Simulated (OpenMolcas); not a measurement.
# SbNH4 (SMILES [NH2][SbH2]) at MN15-L/def2-SVP (RICD fitting, core potential, electric field -0.02 a.u., field axis y)

Aim: the vertical singlet–triplet gap of SbNH4 at MN15-L/def2-SVP (RICD fitting, core potential, electric field -0.02 a.u., field axis y), from 2 runs. 

Program for the calculation: OpenMolcas 26.06.

9 further runs of the same task are left out: 3 that didn't finish, 6 set aside as unsound or not needed.

## Step 1: The structure to begin with

The species is SbNH4 (6 atoms), meant as a singlet with charge 0. SMILES: `[NH2][SbH2]`. Geometry: a GFN2-xTB relaxation, a rough one for these elements and not checked as a minimum. This is one conformer, not always the lowest.

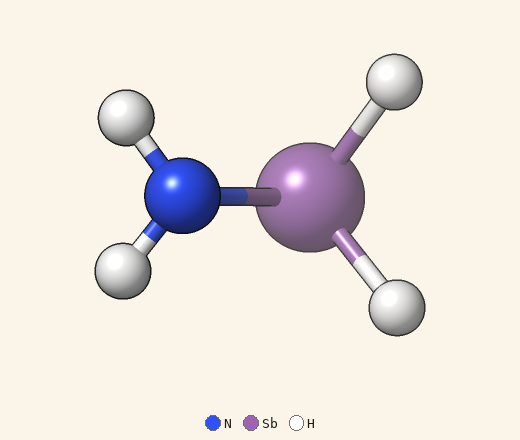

Viewed from a chosen angle; nitrogen blue, antimony purple, hydrogen white.

## Step 2: A single-point energy at MN15-L/def2-SVP (RICD fitting, core potential, electric field -0.02 a.u., field axis y)

The input, job.input:

```
&GATEWAY
  XBAS
  N.def2-SVP
  Sb.def2-SVP
  H.def2-SVP
  End of Basis
  ZMAT
  N1
  Sb2 1 2.038883
  H3 1 1.013905 2 110.17855
  H4 1 1.01386 3 105.45972 2 -119.08408
  H5 2 1.692092 1 89.63763 4 -168.91908
  H6 2 1.692188 5 89.18353 1 -89.80334
  End of ZMAT
  RICD
  aCD

&SEWARD

&FFPT
  Dipole
  Y 0.02

&SCF
  KSDFT = 2
  1.0 MGGA_X_MN15_L
  1.0 MGGA_C_MN15_L
  PrOrbitals = 1 1
```

On the command line:

```sh
$ export MOLCAS_MEM=1860
$ pymolcas job.input > job.log
```

Log:

```text
--- Start Module: gateway ---

                                              &GATEWAY

                       available to each process: 1.9 GB of memory, 1 thread

++    Symmetry information:
      ---------------------

                    Character Table for C1

                             E
                    a        1  x, y, xy, Rz, z, xz, Ry, yz, Rx, I
--

++    Basis set information:
      ----------------------

      Basis set label: N.DEF2-SVP.....

      Electronic valence basis set:
      ------------------
      Associated Effective Charge   7.000000 au
      Associated Actual Charge      7.000000 au
      Nuclear Model: Point charge

      Shell  nPrim  nBasis  Cartesian Spherical Contaminant
         s       7       3        X
         p       4       2        X
         d       1       1                 X

      Basis set label: SB.DEF2-SVP....ECP.

      Electronic valence basis set:
      ------------------
      Associated Effective Charge  23.000000 au
      Associated Actual Charge     51.000000 au
      Nuclear Model: Point charge

      Shell  nPrim  nBasis  Cartesian Spherical Contaminant
         s      10       4        X
         p       7       4        X
         d       6       2                 X

      Pseudo Potential specification:
      =======================================

      Number of Core Electrons:  28

      Potential  nTerms
           H       2
         s-H       4
         p-H       6
         d-H       6

      Effective Core Potential specification:
      =======================================

      Basis set label: H.DEF2-SVP.....

      Electronic valence basis set:
      ------------------
      Associated Effective Charge   1.000000 au
      Associated Actual Charge      1.000000 au
      Nuclear Model: Point charge

      Shell  nPrim  nBasis  Cartesian Spherical Contaminant
         s       4       2        X
         p       1       1        X
--

++    Molecular structure info:
      -------------------------

                    ************************************************
                    **** Cartesian Coordinates / bohr, angstrom ****
                    ************************************************

     Center  Label                x              y              z                     x              y              z
        1      N1               0.000000       0.000000       0.000000              0.000000       0.000000       0.000000
        2      SB2              0.000000       0.000000       3.852930              0.000000       0.000000       2.038883
        3      H3               1.798403       0.000000      -0.660919              0.951674       0.000000      -0.349743
        4      H4              -0.788993      -1.613754      -0.666356             -0.417517      -0.853962      -0.352620
        5      H5               0.826174       3.088950       3.832707              0.437192       1.634602       2.028181
        6      H6              -3.077100       0.870100       3.841668             -1.628331       0.460437       2.032923

                    ***************************************
                    *    InterNuclear Distances / bohr    *
                    ***************************************

               1 N1            2 SB2           3 H3            4 H4            5 H5            6 H6
    1 N1       0.000000
    2 SB2      3.852930        0.000000
    3 H3       1.916003        4.858919        0.000000
    4 H4       1.915918        4.863194        3.049401        0.000000
    5 H5       4.991375        3.197590        5.538910        6.705651        0.000000
    6 H6       4.998403        3.197772        6.693347        5.632694        4.489869        0.000000

                    *******************************************
                    *    InterNuclear Distances / angstrom    *
                    *******************************************

               1 N1            2 SB2           3 H3            4 H4            5 H5            6 H6
    1 N1       0.000000
    2 SB2      2.038883        0.000000
    3 H3       1.013905        2.571229        0.000000
    4 H4       1.013860        2.573492        1.613673        0.000000
    5 H5       2.641322        1.692092        2.931065        3.548478        0.000000
    6 H6       2.645041        1.692188        3.541966        2.980693        2.375936        0.000000

                    **************************************
                    *    Valence Bond Angles / degree    *
                    **************************************
                          Atom centers                 Phi
                      3 H3       1 N1       4 H4       105.46
--

            Nuclear Potential Energy             76.95193576 au

--- Stop Module: gateway /rc=_RC_ALL_IS_WELL_ ---

--- Start Module: seward ---

                                              &SEWARD

                       available to each process: 1.9 GB of memory, 1 thread

               SEWARD will generate:
                  Multipole Moment integrals up to order  2
                  Kinetic Energy integrals
                  Nuclear Attraction integrals (point charge)
                  One-Electron Hamiltonian integrals modified with ECP contributions
                  Velocity integrals
                  Pseudo Potential integrals
                  Orbital angular momentum around ( -0.0090   0.0170   3.3989 )
                  Velocity quadrupole around ( -0.0090   0.0170   3.3989 )
                  RI decomposed two-electron repulsion integrals stored Cholesky style
                   - aCD auxiliary basis
                   - CD Threshold:   1.00E-04

                   Integrals are discarded if absolute value <: 1.00E-14
                   Integral cutoff threshold is set to       <: 1.00E-16

            Nuclear Potential Energy             76.95193576 au

      Basis set specifications :
      Symmetry species         a
      Basis functions           60

--- Stop Module: seward /rc=_RC_ALL_IS_WELL_ ---

--- Start Module: ffpt ---

                                               &FFPT

                       available to each process: 1.9 GB of memory, 1 thread

      Header of the ONEINT file:
      --------------------------

      Cartesian coordinates in angstrom:
      -----------------------------------------------------
      No.  Label        X            Y            Z
      -----------------------------------------------------
       1   N1         0.00000000   0.00000000   0.00000000
       2   SB2        0.00000000   0.00000000   2.03888300
       3   H3         0.95167377   0.00000000  -0.34974331
       4   H4        -0.41751688  -0.85396179  -0.35262022
       5   H5         0.43719228   1.63460201   2.02818135
       6   H6        -1.62833115   0.46043714   2.03292301
      -----------------------------------------------------
      Nuclear repulsion energy =   76.95193576

      The following tasks will be executed:
      -------------------------------------

      FFPT    DIPO    COMP    COMP0   Y= 0.020000

--- Stop Module: ffpt /rc=_RC_ALL_IS_WELL_ ---

--- Start Module: scf ---

                                                &SCF

                       available to each process: 1.9 GB of memory, 1 thread

++    Input section:
      --------------

      Header of the integral files:

      Cartesian coordinates in angstrom:
      -----------------------------------------------------
      No.  Label        X            Y            Z
      -----------------------------------------------------
       1   N1         0.00000000   0.00000000   0.00000000
       2   SB2        0.00000000   0.00000000   2.03888300
       3   H3         0.95167377   0.00000000  -0.34974331
       4   H4        -0.41751688  -0.85396179  -0.35262022
       5   H5         0.43719228   1.63460201   2.02818135
       6   H6        -1.62833115   0.46043714   2.03292301
      -----------------------------------------------------
      Nuclear repulsion energy =   76.98727337
--

++    Orbital specifications:
      -----------------------

      Symmetry species               1
                                     a
      Frozen orbitals                0
      Occupied orbitals             17
      Secondary orbitals            43
      Deleted orbitals               0
      Total number of orbitals      60
      Number of basis functions     60
--

      Molecular charge                           0.000

      Numerical integration parameters
      --------------------------------
      Radial quadrature type:                         MHL
      Size of radial grid:                            75
      Lebedev angular grid:                           29
      Angular grid pruned with the crowding factor:  3.00E+00
                                 and fading factor:  6.00E+00
      Screening threshold for integral computation:   1.00E-11
      Radial quadrature accuracy:                     1.00E-25
      Maximum batch size:                             128
      AO values are stored on disk
      The same grid will be used for all iterations.

      DFT functional specifications
      -----------------------------
      Using Libxc version: 6.2.2
      Please cite the following reference:
      S. Lehtola, C. Steigemann, M. J.T. Oliveira, and M. A.L. Marques.,  SoftwareX 7, 1–5 (2018) doi:10.1016/j.softx.2017.11.002

      * Minnesota MN15-L exchange functional
      * Minnesota MN15-L correlation functional

++    Optimization specifications:
      ----------------------------

      SCF Algorithm: LK-RI/DF
      LK screening threshold:                     4.50E-02
      Local-Exchange (LK) algorithm.
       - the density matrix is decomposed
      D(i)-D(i-1) density differences are used
      Number of density matrices in core                 5
      Maximum number of NDDO SCF iterations            400
      Maximum number of HF SCF iterations              400
      Threshold for SCF energy change             1.00E-09
      Threshold for density matrix                1.00E-04
      Threshold for Fock matrix                   1.50E-04
      Threshold for linear dependence             1.00E-09
      Threshold at which DIIS is turned on        1.50E-01
      Maximum depth in the DIIS procedure                5
      Maximum depth in the BFGS Hessian update          30
      Threshold at which QNR/C2DIIS is turned on  7.50E-02
      Threshold for Norm(delta) (QNR/C2DIIS)      1.00E-03
      All orbitals punched on: SCFORB
--

      Input vectors read from INPORB
      Orbital file label: *Guess orbitals

++ Convergence information
                                   [...]      iterations: Energy and convergence statistics

Iter     Tot. [...]      One-elec.       Two-elec.     Energy      Max Dij or  Max Fij      DNorm      TNorm      AccCon     Time
         Energy          Energy          Energy        Change      Delta Norm                                                in Sec.
   1  -274.853106734  -646.126539243   294.286159136   0.00E+00    7.77E-01*   1.78E+01*    1.42E+01   1.32E+02   None         0.
   2  -295.722201243  -678.887151773   306.177677158  -2.09E+01*   6.92E-01*   2.70E-01*    1.17E+01   1.34E+02   EDIIS        0.
   3  -295.031571695  -673.810262998   301.791417931   6.91E-01*   4.23E-01*   9.21E-02*    6.01E+00   1.34E+02   EDIIS        0.
   4  -296.427778608  -674.445000829   301.029948849  -1.40E+00*   4.19E-01*   4.31E-02*    2.14E+00   1.34E+02   EDIIS        0.
   5  -296.355951937  -675.962651762   302.619426453   7.18E-02*   5.31E-02*   2.49E-02*    1.61E+00   1.34E+02   EDIIS        0.
   6  -296.459260258  -676.287454682   302.840921052  -1.03E-01*   6.83E-02*   9.73E-03*    4.49E-01   1.34E+02   c2DIIS       0.
   7  -296.460512903  -675.040261858   301.592475583  -1.25E-03*   7.79E-02*   1.06E-02*    3.51E-01   1.34E+02   QNRc2DIIS    0.
   8  -296.458022638  -676.431358539   302.986062529   2.49E-03*   4.71E-02*   1.81E-02*    4.16E-01   1.34E+02   QNRc2DIIS    0.
   9  -296.462467883  -675.804246465   302.354505210  -4.45E-03*   6.02E-03*   1.94E-03*    2.22E-01   1.34E+02   QNRc2DIIS    0.
  10  -296.462556880  -675.703718887   302.253888635  -8.90E-05*   7.41E-04    1.97E-04*    3.74E-02   1.34E+02   QNRc2DIIS    0.
  11  -296.462557936  -675.696508741   302.246677433  -1.06E-06*   1.31E-04    7.25E-05     4.61E-03   1.34E+02   QNRc2DIIS    0.
  12  -296.462558006  -675.696333571   302.246502193  -6.93E-08*   3.45E-04    5.20E-05     9.00E-04   1.34E+02   QNRc2DIIS    0.
  13  -296.462558084  -675.695571725   302.245740269  -7.82E-08*   1.68E-05    4.03E-06     2.29E-03   1.34E+02   QNRc2DIIS    0.
  14  -296.462558084  -675.695706244   302.245874788  -4.49E-10    4.08E-06    5.65E-07     9.45E-05   1.34E+02   QNRc2DIIS    0.

       Convergence after  14 Iterations
--

 *****************************************************************************************************************************
 *                                             SCF/KS-DFT Program, Final results                                             *
 *                                                       Final Results                                                       *
 *****************************************************************************************************************************

::    Total KS-DFT energy                            -296.4625580842
      One-electron energy                            -675.6957062439
      Two-electron energy                             302.2458747875
      Nuclear repulsion energy                         76.9872733721
      Kinetic energy (interpolated)                   148.1418204706
      Virial theorem                                    2.0012077423
      Total spin, S(S+1)                                0.0000000000
      Total spin, S                                     0.0000000000
      Max non-diagonal density matrix element           0.0000038041
      Max non-diagonal Fock matrix element              0.0000001372

      All orbitals with orbital energies smaller than  E(LUMO)+0.5 are printed

++    Molecular orbitals:
      -------------------

      Title: RKS-DFT orbitals

      Molecular orbitals for symmetry species 1: a

          Orbital            1         2         3         4         5         6         7         8         9        10
          Energy          -14.2333   -5.6815   -3.9126   -3.9114   -3.9044   -1.2632   -1.2625   -1.2576   -1.2568   -1.2536
          Occ. No.          2.0000    2.0000    2.0000    2.0000    2.0000    2.0000    2.0000    2.0000    2.0000    2.0000

          Orbital           11        12        13        14        15        16        17        18        19        20
          Energy           -0.8268   -0.5441   -0.4403   -0.3408   -0.3224   -0.2885   -0.2030   -0.0342   -0.0129    0.0594
          Occ. No.          2.0000    2.0000    2.0000    2.0000    2.0000    2.0000    2.0000    0.0000    0.0000    0.0000

          Orbital           21        22        23        24        25        26        27        28        29        30
          Energy            0.1039    0.1565    0.2764    0.2854    0.3148    0.3240    0.3294    0.3399    0.3745    0.4510
          Occ. No.          0.0000    0.0000    0.0000    0.0000    0.0000    0.0000    0.0000    0.0000    0.0000    0.0000

--

++    Molecular charges:
      ------------------

      Mulliken charges per centre and basis function type
      ---------------------------------------------------

                N1      SB2     H3      H4      H5      H6
      1s       1.9872  0.0000  0.7068  0.6865  0.7308  0.7222
      2s       1.0030  0.0000  0.0000  0.0000  0.0000  0.0000
      2px      0.7429  0.0000  0.0000  0.0000  0.0000  0.0000
      2pz      0.7097  0.0000  0.0000  0.0000  0.0000  0.0000
      2py      0.8361  0.0000  0.0000  0.0000  0.0000  0.0000
      4s       0.0000  2.1015  0.0000  0.0000  0.0000  0.0000
      4px      0.0000  0.9865  0.0000  0.0000  0.0000  0.0000
      4pz      0.0000  0.9870  0.0000  0.0000  0.0000  0.0000
      4py      0.0000  0.9862  0.0000  0.0000  0.0000  0.0000
      5s       0.0000 -0.0758  0.0000  0.0000  0.0000  0.0000
      4d2+     0.0000  1.9487  0.0000  0.0000  0.0000  0.0000
      4d1+     0.0000  1.9489  0.0000  0.0000  0.0000  0.0000
      4d0      0.0000  1.9506  0.0000  0.0000  0.0000  0.0000
      4d1-     0.0000  1.9496  0.0000  0.0000  0.0000  0.0000
      4d2-     0.0000  1.9485  0.0000  0.0000  0.0000  0.0000
      5px      0.0000  1.0143  0.0000  0.0000  0.0000  0.0000
      5pz      0.0000  1.0132  0.0000  0.0000  0.0000  0.0000
      5py      0.0000  1.0149  0.0000  0.0000  0.0000  0.0000
      *s       0.5814  1.7694  0.1125  0.0872  0.5361  0.4166
      *px      0.4855  0.8502  0.0239  0.0147  0.0016  0.0076
      *pz      0.5460  0.7052  0.0133  0.0126  0.0012  0.0011
      *py      0.6536  0.8218  0.0132  0.0226  0.0070  0.0019
      *d2+     0.0047  0.0813  0.0000  0.0000  0.0000  0.0000
      *d1+     0.0011  0.0728  0.0000  0.0000  0.0000  0.0000
      *d0      0.0032  0.1056  0.0000  0.0000  0.0000  0.0000
      *d1-     0.0014  0.0777  0.0000  0.0000  0.0000  0.0000
      *d2-     0.0012  0.0658  0.0000  0.0000  0.0000  0.0000
      Total    7.5568 22.3238  0.8696  0.8236  1.2767  1.1494

      N-E     -0.5568  0.6762  0.1304  0.1764 -0.2767 -0.1494

      Total electronic charge=   34.000000

      Total            charge=   -0.000000
--

++    Molecular properties:
      ---------------------

      Charge (e):
                      =   -0.0000
      Dipole Moment (debye):
      Origin of the operator (angstrom)=   -0.0048    0.0090    1.7986
                   X=  8.3941E-01               Y= -3.5544E+00               Z= -6.2241E-04           Total=  3.6522E+00
      Quadrupole Moment (debye*angstrom):
      Origin of the operator (angstrom)=   -0.0048    0.0090    1.7986
                  XX= -3.3697E+01              XY=  1.1836E+00              XZ= -2.1661E+00              YY= -3.5878E+01
                  YZ=  3.7377E+00              ZZ= -3.3648E+01
      In traceless form (debye*angstrom)
                  XX=  1.0661E+00              XY=  1.7754E+00              XZ= -3.2492E+00              YY= -2.2061E+00
                  YZ=  5.6066E+00              ZZ=  1.1400E+00
--

--- Stop Module: scf /rc=_RC_ALL_IS_WELL_ ---
--- Module scf spent 3 seconds ---

.##################.
.# Happy landing! #.
.##################.

    Timing: Wall=4.91 User=4.36 System=0.50
```

It took 5.1 s on 1 thread of Intel Xeon Platinum 8488C (Sapphire Rapids), shared host; peak memory 0.094 GiB.

(Continued in part 2 of 2.)
